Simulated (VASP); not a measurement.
# GaPO4: NMR shieldings

Wanted: the shieldings and field gradients at the nuclei of GaPO4. The cell has space group P3_121. The start is a cell from a database of measured crystal structures.

Calculated with VASP 6.6.1; LDA; plane waves and PAW (Ga_d, P, O), in the first sound run; inputs show where later runs differ.

**1. The starting structure**

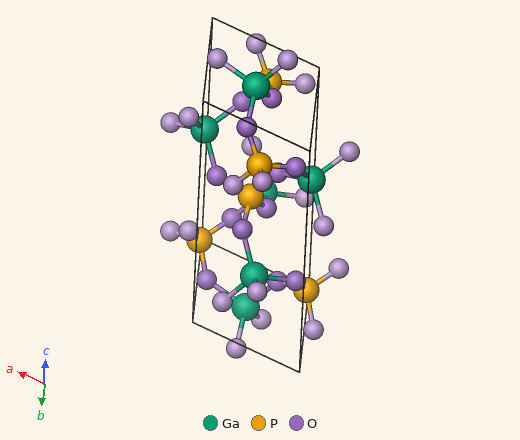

Start, viewed from a free direction; gallium teal, phosphorus orange, oxygen purple. Some periodic images of atoms are drawn too.

**2. Ground state**

Linear response needs an insulator, so the gap is checked first.

INCAR

```
SYSTEM = GaPO4
PREC = Accurate
ENCUT = 520
EDIFF = 1E-07
NELM = 100
ISMEAR = 0
SIGMA = 0.01
LREAL = .FALSE.
ALGO = Normal
GGA = CA
NBANDS = 81
LORBIT = 11
LWAVE = .FALSE.
LCHARG = .FALSE.
KPAR = 4
NCORE = 2
```

POSCAR

```
GaPO4
1.0
    4.8990000000      0.0000000000      0.0000000000
   -2.4495000000      4.2426584531      0.0000000000
    0.0000000000      0.0000000000     11.0340000000
Ga P O
3 3 12
Direct
    0.5435000000      0.5435000000      0.0000000000
    0.0000000000      0.4565000000      0.6666666667
    0.4565000000      0.0000000000      0.3333333333
    0.5442000000      0.5442000000      0.5000000000
    0.0000000000      0.4558000000      0.1666666667
    0.4558000000      0.0000000000      0.8333333333
    0.5913000000      0.8627000000      0.4610333333
    0.1373000000      0.7286000000      0.7943666667
    0.2714000000      0.4087000000      0.1277000000
    0.8627000000      0.5913000000      0.5389666667
    0.7286000000      0.1373000000      0.2056333333
    0.4087000000      0.2714000000      0.8723000000
    0.5931000000      0.9100000000      0.9405333333
    0.0900000000      0.6831000000      0.2738666667
    0.3169000000      0.4069000000      0.6072000000
    0.9100000000      0.5931000000      0.0594666667
    0.6831000000      0.0900000000      0.7261333333
    0.4069000000      0.3169000000      0.3928000000
```

KPOINTS

```
Automatic mesh
0
Gamma
5 5 2
0 0 0
```

The projector-augmented-wave data sets are Ga_d, P and O (PBE family, release 64).

Run with:

```sh
$ mpirun -np 8 vasp_std
```

The program printed:

```text
[banner, memory and clock lines left out]
running    8 mpi-ranks, on    1 nodes
 distrk:  each k-point on    2 cores,    4 groups
 distr:  one band on    2 cores,    1 groups

 POSCAR found type information on POSCAR GaP O
 POSCAR found :  3 types and      18 ions
|                                                                             |
|               ----> ADVICE to this user running VASP <----                  |
|                                                                             |
|     You have a (more or less) 'large supercell' and for larger cells it     |
|     might be more efficient to use real-space projection operators.         |
|     Therefore, try LREAL= Auto in the INCAR file.                           |
|     Mind: For very accurate calculation, you might also keep the            |
|     reciprocal projection scheme (i.e. LREAL=.FALSE.).                      |
|                                                                             |

|                                                                             |
|               ----> ADVICE to this user running VASP <----                  |
|                                                                             |
|     You enforced a specific xc type in the INCAR file but a different       |
|     [... a line on the potential file left out ...]
|     I HOPE YOU KNOW WHAT YOU ARE DOING!                                     |
|                                                                             |

 LDA part: xc-table for (Slater(with rela. corr.)+CA(PZ))
 , standard interpolation
 POSCAR, INCAR and KPOINTS ok, starting setup
 FFT: planning ... GRIDC
 FFT: planning ... GRID_SOFT
 FFT: planning ... GRID
 WAVECAR not read
 entering main loop
       N       E                     dE             d eps       ncg     rms          rms(c)
DAV:   1     0.180134499929E+04    0.18013E+04   -0.56169E+04  2013   0.212E+03
DAV:   2     0.230550818577E+03   -0.15708E+04   -0.14320E+04  1844   0.694E+02
DAV:   3    -0.123495637586E+03   -0.35405E+03   -0.34494E+03  1896   0.240E+02
DAV:   4    -0.152068416632E+03   -0.28573E+02   -0.28307E+02  2176   0.766E+01
DAV:   5    -0.153048608693E+03   -0.98019E+00   -0.97738E+00  2272   0.131E+01    0.385E+01
DAV:   6    -0.136281148979E+03    0.16767E+02   -0.56349E+01  2840   0.645E+01    0.190E+01
DAV:   7    -0.136549618892E+03   -0.26847E+00   -0.81219E+00  1904   0.102E+01    0.611E+00
DAV:   8    -0.136404488685E+03    0.14513E+00   -0.80575E-01  2536   0.515E+00    0.194E+00
DAV:   9    -0.136375361108E+03    0.29128E-01   -0.12771E-01  2896   0.413E+00    0.404E-01
DAV:  10    -0.136375253064E+03    0.10804E-03   -0.18935E-02  2397   0.104E+00    0.230E-01
DAV:  11    -0.136375230686E+03    0.22378E-04   -0.25523E-03  2496   0.282E-01    0.961E-02
DAV:  12    -0.136375281754E+03   -0.51068E-04   -0.37228E-04  2042   0.976E-02    0.226E-02
DAV:  13    -0.136375276978E+03    0.47754E-05   -0.57168E-05  3000   0.849E-02    0.916E-03
DAV:  14    -0.136375277232E+03   -0.25341E-06   -0.11686E-05  1872   0.157E-02    0.424E-03
DAV:  15    -0.136375277308E+03   -0.76165E-07   -0.75444E-07  2272   0.513E-03
   1 F= -.13637528E+03 E0= -.13637528E+03  d E =-.638552E-21
```

Run time: 29 s. Hardware: 8 MPI ranks of AMD EPYC 9R45, shared host; peak memory 1.9 GiB; 3.7 min of CPU time.

Lines that name or quote the potential files are left out of all logs, and their timing lines are given in words.

OUTCAR, selected parts (step 2):

```text
ion  position               nearest neighbor table
   1  0.544  0.544  0.000-  13 1.81  16 1.81  12 1.82   9 1.82
   2  0.000  0.456  0.667-  17 1.81  15 1.81   8 1.82  10 1.82
   3  0.456  0.000  0.333-  14 1.81  18 1.81  11 1.82   7 1.82
   4  0.544  0.544  0.500-   7 1.52  10 1.52  18 1.53  15 1.53
   5  0.000  0.456  0.167-  11 1.52   9 1.52  14 1.53  16 1.53
   6  0.456  0.000  0.833-   8 1.52  12 1.52  17 1.53  13 1.53
   7  0.591  0.863  0.461-   4 1.52   3 1.82
   8  0.137  0.729  0.794-   6 1.52   2 1.82
   9  0.271  0.409  0.128-   5 1.52   1 1.82
  10  0.863  0.591  0.539-   4 1.52   2 1.82
  11  0.729  0.137  0.206-   5 1.52   3 1.82
  12  0.409  0.271  0.872-   6 1.52   1 1.82
  13  0.593  0.910  0.941-   6 1.53   1 1.81
  14  0.090  0.683  0.274-   5 1.53   3 1.81
  15  0.317  0.407  0.607-   4 1.53   2 1.81
  16  0.910  0.593  0.059-   5 1.53   1 1.81
  17  0.683  0.090  0.726-   6 1.53   2 1.81
  18  0.407  0.317  0.393-   4 1.53   3 1.81

  LATTYP: Found a hexagonal cell.
 ALAT       =     4.8990000000
 C/A-ratio  =     2.2522963870

 Subroutine GETGRP returns: Found  6 space group operations
 (whereof  2 operations were pure point group operations)

The static configuration has the point symmetry C_2 .
 The point group associated with its full space group is D_3 .

 Found     10 irreducible k-points:

   k-points           NKPTS =     10   k-points in BZ     NKDIM =     10   number of bands    NBANDS=     81

   dimension x,y,z NGX =    36 NGY =   36 NGZ =   84
   dimension x,y,z NGXF=    72 NGYF=   72 NGZF=  168

   ENCUT  =  520.0 eV  38.22 Ry    6.18 a.u.   9.11  9.11 20.52*2*pi/ulx,y,z

   NELECT =     126.0000    total number of electrons

 k-points in reciprocal lattice and weights: Automatic mesh
   0.00000000  0.00000000  0.00000000       0.020
   0.20000000  0.00000000  0.00000000       0.120
   0.40000000  0.00000000  0.00000000       0.120
   0.20000000  0.20000000  0.00000000       0.120
   0.40000000  0.20000000  0.00000000       0.120
   0.00000000  0.00000000  0.50000000       0.020
   0.20000000  0.00000000  0.50000000       0.120
   0.40000000  0.00000000  0.50000000       0.120
   0.20000000  0.20000000  0.50000000       0.120
   0.40000000  0.20000000  0.50000000       0.120

 average (electrostatic) potential at core
       1 -66.8887       2 -66.8887       3 -66.8887       4 -87.6005       5 -87.6005
       6 -87.6005       7 -72.7785       8 -72.7785       9 -72.7785      10 -72.7785
      11 -72.7785      12 -72.7785      13 -72.6988      14 -72.6988      15 -72.6988
      16 -72.6988      17 -72.6988      18 -72.6988

 E-fermi :   0.5947

 k-point     1 :       0.0000    0.0000    0.0000
  band No.  band energies     occupation
    ...
     59       0.0676      2.00000
     60       0.0676      2.00000
     61       0.3611      2.00000
     62       0.4292      2.00000
     63       0.4292      2.00000
     64       5.1865      0.00000
     65       6.9010      0.00000
     66       6.9010      0.00000
     67       8.9843      0.00000
     68       8.9843      0.00000
    ...

 k-point     2 :       0.2000    0.0000    0.0000
  band No.  band energies     occupation
    ...
     59       0.0198      2.00000
     60       0.0835      2.00000
     61       0.3505      2.00000
     62       0.4153      2.00000
     63       0.4760      2.00000
     64       5.7558      0.00000
     65       6.9908      0.00000
     66       7.1442      0.00000
     67       8.8712      0.00000
     68       9.0911      0.00000
    ...

 k-point     3 :       0.4000    0.0000    0.0000
  band No.  band energies     occupation
    ...
     59       0.1547      2.00000
     60       0.1742      2.00000
     61       0.3574      2.00000
     62       0.4749      2.00000
     63       0.5159      2.00000
     64       6.7751      0.00000
     65       7.0703      0.00000
     66       7.4432      0.00000
     67       8.6842      0.00000
     68       9.1332      0.00000
    ...

  Total        0.9156476      0.9156476      0.2353529     -0.0000000      0.0000000      0.0000000
  in kB        6.3967659      6.3967659      1.6441886     -0.0000000      0.0000000      0.0000000
  external PRESSURE =       4.8125735 kB  Pullay stress =       0.0000000 kB

  energy-cutoff  :      520.00
  volume of cell :      229.34
      direct lattice vectors                 reciprocal lattice vectors
     4.899000000  0.000000000  0.000000000     0.204123290  0.117850637  0.000000000
    -2.449500000  4.242658453  0.000000000     0.000000000  0.235701273  0.000000000
     0.000000000  0.000000000 11.034000000     0.000000000  0.000000000  0.090628965

 POSITION                                       TOTAL-FORCE (eV/Angst)
 -----------------------------------------------------------------------------------
      1.33130      2.30588      0.00000         0.030422      0.052692      0.000000
     -1.11820      1.93677      7.35600         0.030422     -0.052692      0.000000
      2.23639      0.00000      3.67800        -0.060843     -0.000000      0.000000
      1.33302      2.30885      5.51700        -0.219479     -0.380148      0.000000
     -1.11648      1.93380      1.83900        -0.219479      0.380148      0.000000
      2.23296      0.00000      9.19500         0.438957     -0.000000      0.000000
      0.78360      3.66014      5.08704        -0.291299      0.599143     -0.240522
     -1.11207      3.09120      8.76504        -0.373223     -0.551844     -0.240522
      0.32848      1.73397      1.40904         0.664523     -0.047299     -0.240522
      2.77798      2.50868      5.94696         0.664523      0.047299      0.240522
      3.23310      0.58252      2.26896        -0.291299     -0.599143      0.240522
      1.33743      1.15146      9.62496        -0.373223      0.551844      0.240522
      0.67655      3.86082     10.37784         0.171258     -0.203069      0.361680
     -1.23234      2.89816      3.02184         0.090234      0.249849      0.361680
      0.55579      1.72634      6.69984        -0.261492     -0.046779      0.361680
      3.00529      2.51632      0.65616        -0.261492      0.046779     -0.361680
      3.12605      0.38184      8.01216         0.171258      0.203069     -0.361680
      1.21716      1.34450      4.33416         0.090234     -0.249849     -0.361680
 -----------------------------------------------------------------------------------
    total drift:                                0.000003      0.000005     -0.000001

  FREE ENERGIE OF THE ION-ELECTRON SYSTEM (eV)
  ---------------------------------------------------
  free  energy   TOTEN  =      -136.3752773081 eV

  energy  without entropy=     -136.3752773081  energy(sigma->0) =     -136.37527731

 total charge
# of ion       s       p       d       tot
------------------------------------------
    1        0.691   0.856  10.310  11.857
    2        0.691   0.856  10.310  11.857
    3        0.691   0.856  10.310  11.857
    4        0.906   1.541   0.000   2.447
    5        0.906   1.541   0.000   2.447
    6        0.906   1.541   0.000   2.447
    7        1.545   3.625   0.000   5.169
    8        1.545   3.625   0.000   5.169
    9        1.545   3.625   0.000   5.169
   10        1.545   3.625   0.000   5.169
   11        1.545   3.625   0.000   5.169
   12        1.545   3.625   0.000   5.169
   13        1.543   3.622   0.000   5.165
   14        1.543   3.622   0.000   5.165
   15        1.543   3.622   0.000   5.165
   16        1.543   3.622   0.000   5.165
   17        1.543   3.622   0.000   5.165
   18        1.543   3.622   0.000   5.165
--------------------------------------------------
tot         23.317  50.675  30.930 104.922

[... 3 further parts left out ...]
```

The gap is read on the k-mesh alone, so it is an upper bound where the band edges lie off the mesh. The PAW data sets were made with PBE, though LDA sets exist; this is a small mismatch.

Numbers from this step:

```
free energy (TOTEN)            : -136.3753 eV
Fermi energy                   : 0.5947 eV
pressure                       : 0.4813 GPa
gap on the k-mesh              : 4.656 eV
least direct gap on the k-mesh : 4.757 eV
```

The cell has a gap of 4.66 eV on this mesh. Spin-orbit coupling is left out, which can shift or reorder these edges. Forces of up to 0.71 eV/Å remain in these settings, with PBE data sets under LDA.

(Continued in part 2 of 3.)

[Lines on the potential files, build, host, timing and source positions are cut from VASP's logs without a mark.]

[Logs are printed without paths, hosts, clocks, repeated set-up lines and the standing remarks that a program may print on its own settings, such as how far it seeks lower states.]

[Hosts, paths, dates, database ids (printed as entryN), source tags and the programs' standing remarks are cut or masked in the printed files.]
